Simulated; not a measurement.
# Relaxation around a Cu interstitial in SnO₂

A Cu interstitial in SnO₂, a crystal with space group P4₂/mnm: neutral, in a supercell of 73 atoms whose total spin moment was set to 1 μB. The atoms were relaxed with r²SCAN.

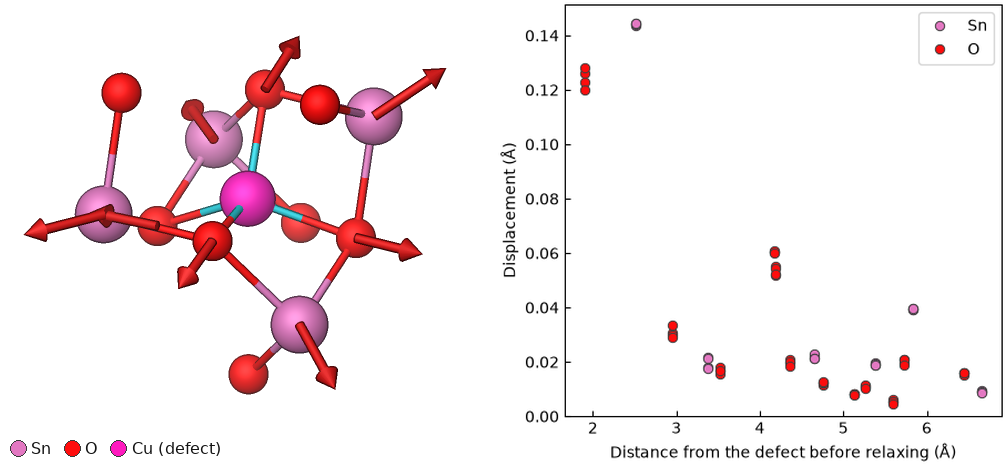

Left: the surroundings of the defect before relaxing, with arrows 10 times as long as the displacements. Right: how far each other atom moves.

The nearest neighbours of the Cu atom are four O. Their distance from it grows from 1.90 to 2.01 Å on average. The largest displacement of another atom is 0.14 Å; beyond 4.8 Å, half the shortest distance between a defect and its periodic image, no atom moves by more than 0.04 Å.

Cost of the run (relaxation of atoms, r2SCAN, spin-polarised, CuSn24O48, 73 atoms, k-mesh 1×1×1, cutoff 500 eV): 8.4 min of wall time on 4 threads of Arm Neoverse V1, shared host.
